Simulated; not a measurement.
# 1T-GeI₂ trilayer: projected density of states

1T-GeI₂ trilayer; a = 4.130 Å in the plane. Computed with PBEsol (a plane-wave cutoff of 420 eV and 6 × 6 × 1 k-points). The curves are smoothed (Gaussian, σ = 0.15 eV). Zero is the top of the valence band.

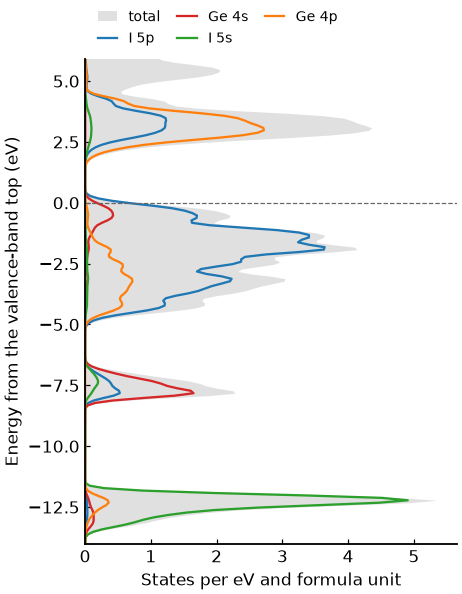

At the top of the valence band, within 1 eV of its edge, the states are mostly I 5p (78 %) with Ge 4s (19 %). Above the gap of 1.9 eV, the first 1.5 eV of empty states are mostly Ge 4p (65 %) with I 5p (25 %). The filled states in the plot form three groups, at least 2.0 eV from each other: 12 electrons per formula unit between −4.8 and 0.0 eV (I 5p leads), 2 electrons per formula unit between −8.1 and −6.8 eV (Ge 4s leads) and 4 electrons per formula unit between −13.4 and −11.9 eV (I 5s leads).

PBEsol as a rule gives too small a gap. Spin–orbit coupling is left out; with I it would split and shift some states.

Measured cost: 38 s on 4 threads of Arm Neoverse V1, shared host (SCF, states at listed k-points, fields at the nuclei and DOS, PBEsol, GeI2, 9 atoms, k-mesh 6×6×1, cutoff 420 eV).
